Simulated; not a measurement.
# MnF₃: which moments are parallel?

MnF₃ (space group C2/m, No. 12). Collinear spins, PBEsol+U. Red arrows stand for moments up, blue ones for moments down; the arrows' direction in space is only a way to draw them. Other atoms are drawn small. Thin lines mark a cell that repeats in the calculation.

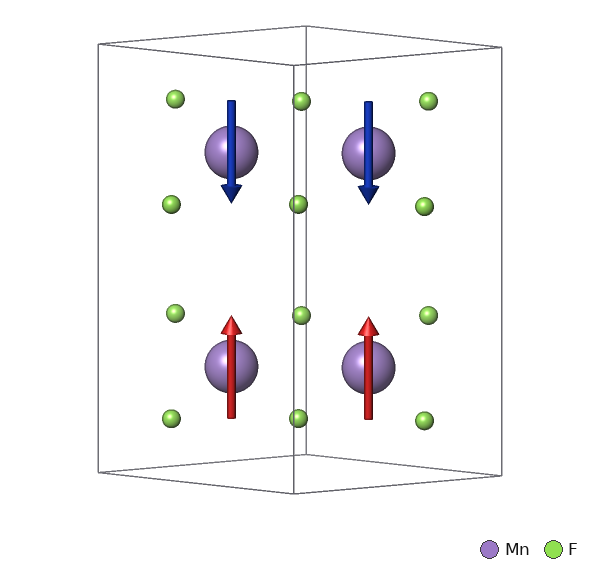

The Mn atoms carry 3.33 μB each, as the program attributes them to the atoms. Counted once each, as many moments point up as down, so the order is antiferromagnetic. Seen from any one Mn atom, the one Mn at 3.01 Å is parallel; both Mn at 3.13 Å are parallel; both Mn at 4.77 Å are antiparallel. Whether this order is the lowest in energy takes runs of other orders to tell.

Cost of the run (SCF, PBEsol+U, spin-polarised, MnF3, 16 atoms, k-mesh 6×6×3, cutoff 420 eV): 26 s of wall time on 4 threads of Arm Neoverse V1, shared host.
